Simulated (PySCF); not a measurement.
# SO2 (sulfur dioxide) at CCSDT/STO-6G

Aim: the vertical singlet–triplet gap of SO2 (sulfur dioxide) at CCSDT/STO-6G, from 2 runs. 

The calculation is run with PySCF 2.14.0.

20 further runs of the same task are left out: 9 that didn't finish, 11 set aside as unsound or not needed.

**Experimental background.**

In its ground state SO$_2$ is a bent molecule with two equivalent, short S–O bonds of multiple-bond character, whose motions are a symmetric stretch $\nu_1$, a bend $\nu_2$ and an antisymmetric stretch $\nu_3$.

For the ground state, FTIR absorption of 1000 µL/L SO$_2$ in SF$_6$ at about atmospheric pressure has its characteristic peak at $1360$ cm$^{-1}$ [2]. The source calls this the symmetrical stretch [2], but the position is that of $\nu_3$; $\nu_1$ lies well below it. The monomer in its stable site in solid argon at 10 K has $\nu_3$ at $1355.0$ cm$^{-1}$ [3], and the small difference may come from the matrix.

Most of the values here are for the excited $\tilde{C}\,^1B_2$ state. Its 0–0 origin, from rotationally resolved UV spectra of earlier work, is $42573.450 \pm 0.004$ cm$^{-1}$ (uncertainties for this state are $2\sigma$) [1]. This origin includes the change in zero-point energy, which puts it roughly 700 cm$^{-1}$ below the difference between the potential minima. The same earlier work gives $\nu_2 = 377.483 \pm 0.004$ cm$^{-1}$, and a Coriolis-deperturbed fit based on earlier data gives $\nu_1 = 960.047 \pm 0.019$ cm$^{-1}$ [1].

IR-UV double resonance fluorescence in a supersonic jet places the $\nu_3$ fundamental at $212.576 \pm 0.006$ cm$^{-1}$ and the deperturbed levels $(0,0,3)$ and $(0,0,5)$ at $890.943 \pm 0.011$ and $1595.795 \pm 0.013$ cm$^{-1}$ [1]. The step from one to three quanta is thus 678 cm$^{-1}$, more than three times the fundamental, so no harmonic ladder describes this mode. Combination levels include $(0,1,1)$ at $582.196 \pm 0.010$ cm$^{-1}$, also deperturbed, and $(1,0,1)$ at $1261.311 \pm 0.007$ cm$^{-1}$ [1].

The effective rotational constants of the $\tilde{C}$ zero-point level, again from earlier work, are $A = 1.15050 \pm 0.00009$, $B = 0.34751 \pm 0.00005$ and $C = 0.26537 \pm 0.00004$ cm$^{-1}$ [1]. With one quantum of $\nu_3$ they become $1.1474 \pm 0.0016$, $0.3444 \pm 0.0005$ and $0.2614 \pm 0.0004$ cm$^{-1}$ [1].

In the absorption band between 190 and 220 nm, trace SO$_2$ in SF$_6$ has a peak at $205.79$ nm, located from the common zero of first-derivative spectra taken with an excimer lamp [4]. It is a single vibronic feature and not a vertical excitation energy.

Double ionisation of an effusive jet by $40.81$ eV photons, followed by electron and ion coincidences, yields O$_2^+$ + S$^+$ with an onset at about $35.3$ eV and peak intensity at about $36.2$ eV [5]. The channel arises from dication states in the region of $^3B_1$, $^1B_1$ and $^1B_2$, and its onset is well above the thermodynamic threshold for ground-state products [5].

Sources

[1] "Observation of b$_2$ symmetry vibrational levels of the SO$_2$ $\tilde{\mbox{C}}$ $^1$B$_2$ state: Vibrational level staggering, Coriolis interactions, and rotation-vibration constants" (2016, arXiv:1604.06817)
[2] "Electrochemical and Infrared Absorption Spectroscopy Detection of SF6 Decomposition Products" (2017, doi:10.3390/s17112627)
[3] "Structure and IR Spectroscopic Properties of HNCO Complexes with SO2 Isolated in Solid Argon" (2021, doi:10.3390/molecules26216441)
[4] "Application of Excimer Lamp in Quantitative Detection of SF6 Decomposition Component SO2" (2021, doi:10.3390/s21248165)
[5] "Abiotic molecular oxygen production -- ionic pathway from sulphur dioxide" (2021, arXiv:2108.12672)

The runs below aren't set against these values.

**1. Starting point**

The species is SO2 (3 atoms), meant as a singlet with charge 0. As SMILES, `O=S=O`. The shape is that of a GFN2-xTB optimisation.

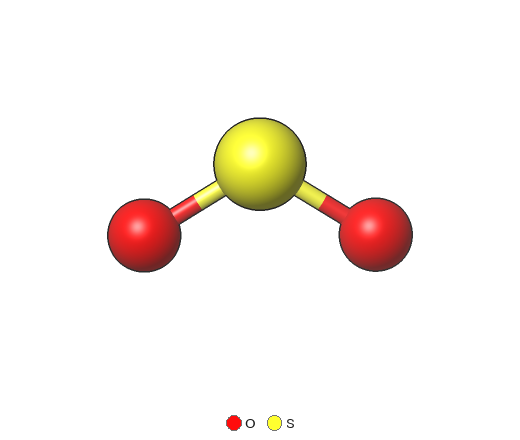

Viewed from a chosen angle; oxygen red, sulfur yellow.

**2. A single-point energy at CCSDT/STO-6G**

Contents of job.py:

```python
# O=S=O
from pyscf import gto, cc

mol = gto.M(
    atom='''
O     -1.833507     1.189866    -0.867479
S      0.529180     0.701863     0.366777
O      1.304327    -1.891729     0.500702
''',
    max_memory=1860,
    basis='sto-6g',
    unit='bohr',
    verbose=3,
)

myscf = mol.RHF()
myscf.conv_tol = 1e-10
myscf.kernel()
if not myscf.converged:
    myscf = myscf.newton().run(myscf.mo_coeff, myscf.mo_occ)

mycc = cc.CCSDT(myscf, frozen=7)
mycc.kernel()
e_tot = mycc.e_tot
print('Final energy', e_tot)
```

Command:

```bash
OMP_NUM_THREADS=1 python job.py
```

The log of the run:

```text
converged SCF energy = -545.028339008525
_make_eris_incore_RCCSDT

WARN: A large `blksize` is being used, which may cause large memory consumption
      for storing contraction intermediates. If memory is sufficient, consider using
      `pyscf.cc.rccsdt_highm.RCCSDT` instead.

RCCSDT converged
E(RCCSDT) = -545.2389843379167   E_corr = -0.2106453293915512
E_corr(same-spin) = -0.0400003381963192
E_corr(oppo-spin) = -0.170644991195232
Final energy -545.2389843379167
```

Wall time 1.9 s (1 thread of Arm Neoverse V1, shared host); peak memory 0.12 GiB.

**3. The triplet**

Contents of job.py:

```python
from pyscf import gto, cc

mol = gto.Mole()
mol.atom = '''
O     -1.833507     1.189866    -0.867479
S      0.529180     0.701863     0.366777
O      1.304327    -1.891729     0.500702
'''
mol.unit = 'bohr'
mol.max_memory = 1860
mol.verbose = 3
mol.basis = 'sto-6g'
mol.spin = 2
mol.build()

mf = mol.UHF()
mf.conv_tol = 1e-10
mf.kernel()
if not mf.converged:
    mf = mf.newton().run(mf.mo_coeff, mf.mo_occ)

mycc = cc.CCSDT(mf, frozen=7)
mycc.kernel()
energy = mycc.e_tot
print('E = %.10f Eh' % energy)
```

Command:

```bash
OMP_NUM_THREADS=1 python job.py
```

The log of the run:

```text
WARN: HOMO -0.0641321722787777 >= LUMO -0.293668949356553

converged SCF energy = -544.99956779694  <S^2> = 2.0525766  2S+1 = 3.0348487
_make_eris_incore_UCCSDT

WARN: A large `blksize_v_aaa` is being used, which may cause large memory consumption
      for storing contraction intermediates. If memory is sufficient, consider using
      `pyscf.cc.uccsdt_highm.UCCSDT` instead.

WARN: A large `blksize_v_aab` is being used, which may cause large memory consumption
      for storing contraction intermediates. If memory is sufficient, consider using
      `pyscf.cc.uccsdt_highm.UCCSDT` instead.

UCCSDT converged
E(UCCSDT) = -545.1557713858008   E_corr = -0.1562035888611277
E_corr(same-spin) = -0.0716823237927557
E_corr(oppo-spin) = -0.084521265068372
E = -545.1557713858 Eh
```

Wall time 2.2 s (1 thread of Arm Neoverse V1, shared host); peak memory 0.12 GiB.

**4. Results**

Level: CCSDT/STO-6G, 7 core orbitals frozen.

| quantity | value |
| --- | --- |
| singlet: total energy | -545.23898 Eh |
| singlet: dipole moment (Hartree–Fock density) | 1.96 D |
| singlet: HOMO energy (Hartree–Fock orbitals) | -7.78 eV |
| singlet: LUMO energy (Hartree–Fock orbitals) | 4.45 eV |
| singlet: HOMO–LUMO gap (Hartree–Fock orbitals) | 12.23 eV |
| singlet: correlation energy (7 core orbitals frozen) | -210.6 mEh |
| singlet: T1 diagnostic | 0.031 |
| triplet: total energy | -545.15577 Eh |
| triplet: dipole moment (Hartree–Fock density) | 1.42 D |
| triplet: HOMO energy (Hartree–Fock orbitals) (highest over α and β) | -6.95 eV |
| triplet: LUMO energy (Hartree–Fock orbitals) (lowest over α and β) | 4.44 eV |
| triplet: correlation energy (7 core orbitals frozen) | -156.2 mEh |
| triplet: ⟨S²⟩ of the reference determinant | 2.053 |
| triplet: T1 diagnostic | 0.030 |
| vertical energy of the triplet above the singlet | 2.264 eV |

In words: At this shape the triplet lies 2.26 eV (218 kJ/mol) above the singlet. In a minimal basis such a difference can be off by several eV, whatever the method. The T1 diagnostic (singlet) of 0.031 is above the customary mark for such species, so a single reference may not serve. Mulliken charges (triplet) of the mean-field density run from -0.39 on O1 to +0.79 on S2.
